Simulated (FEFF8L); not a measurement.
# Fine structure above the Se K edge of ZrSe₃

ZrSe₃ in the monoclinic space group P2₁/m, with a = 5.411 Å, b = 3.749 Å, c = 9.444 Å and β = 97.5°. The EXAFS of one Se site was computed with FEFF from the structure: scattering paths within 5 Å, amplitude factor 0.9. Left: the oscillations, weighted by k². Right: the size of their Fourier transform over k from 3 to 14.5 1/Å. Ticks at the foot mark the neighbours' distances.

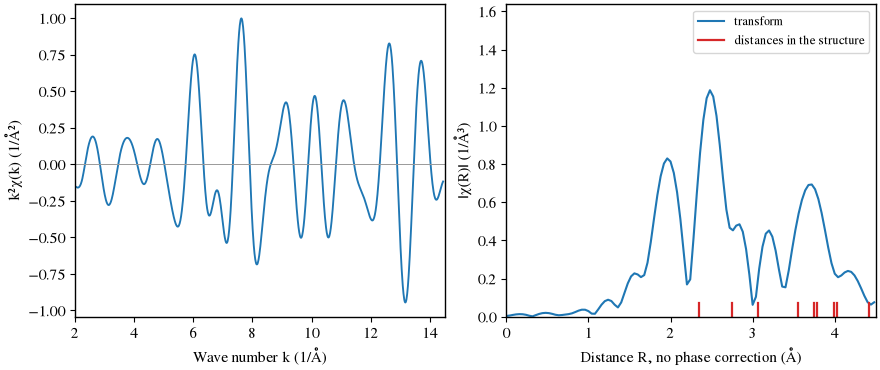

The nearest neighbours are one Se at 2.34 Å, two Zr at 2.74 Å, one Se at 3.07 Å and two Se at 3.56 Å. The transform's peaks needn't stand at these distances: no phase correction is made, shells interfere, scattering over several neighbours adds peaks of its own, and a heavy neighbour alone can give two peaks. The crystal has three inequivalent Se sites, over which a measurement averages. The highest peak lies at 2.48 Å. Thermal motion is put in for 77 K by a Debye model, whose Debye temperature of 260 K is assumed. As all pairs share one Debye temperature, stiff bonds come out too soft and soft ones too stiff.

Run time: 11 s on 1 thread of Arm Neoverse N1, shared host (FEFF8L, EXAFS paths, ZrSe3, core hole full).
